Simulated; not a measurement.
# Surface bands of SnS(111)

A film of SnS (space group Fm3̄m) with (111) faces that both end in S, which leaves the slab with another make-up than the crystal, 11 atomic planes thick (a = 4.101 Å in the plane). Left: states weighed by their share in the top layers of the slab and the vacuum above. Right: by their share in a slice in the middle. Taken from a PBEsol calculation by the program (a plane-wave cutoff of 420 eV and 12 × 12 × 1 k-points). Zero is the Fermi level.

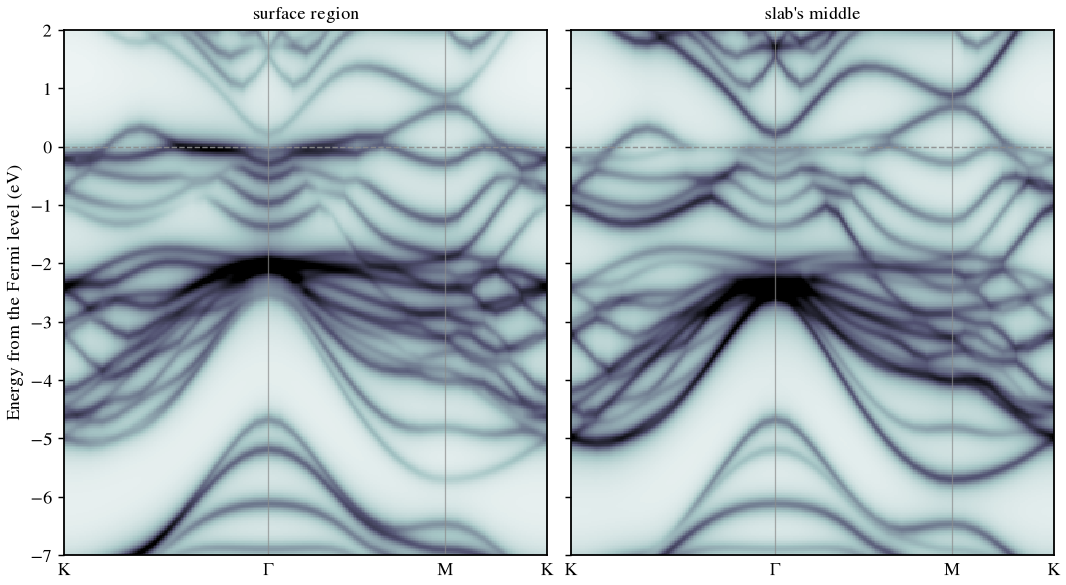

Of the levels at the labelled points, these lie mostly in the outer regions and hardly in the middle one:

| point | energy (eV) | weight in the two outer regions (%) | weight in the middle region (%) |
| --- | --- | --- | --- |
| Γ | −2.03 | 98 | 0 |
| K | −4.63 | 65 | 2 |
| M | −6.91 | 60 | 9 |

A surface state looks like this in a slab calculation. For comparison, half of all levels shown have more than 34 % of their weight in the outer regions and more than 23 % in the middle one. In a film of 11 planes other surface states can reach the middle too and so miss this list.

For this picture levels are drawn 180 meV wide (full width at half height), and joined by number between the computed points, so a crossing can look like a narrow gap; dark means much weight. Each panel has its own colour scale. Whether SnS takes this crystal structure at room conditions isn't tested here. Spin–orbit coupling is left out; with Sn it would split and shift some states.

Run time: 63 s on 2 threads of Arm Neoverse V1, shared host (SCF, states at listed k-points, fields at the nuclei and DOS, PBEsol, Sn5S6, 11 atoms, k-mesh 12×12×1, cutoff 420 eV).
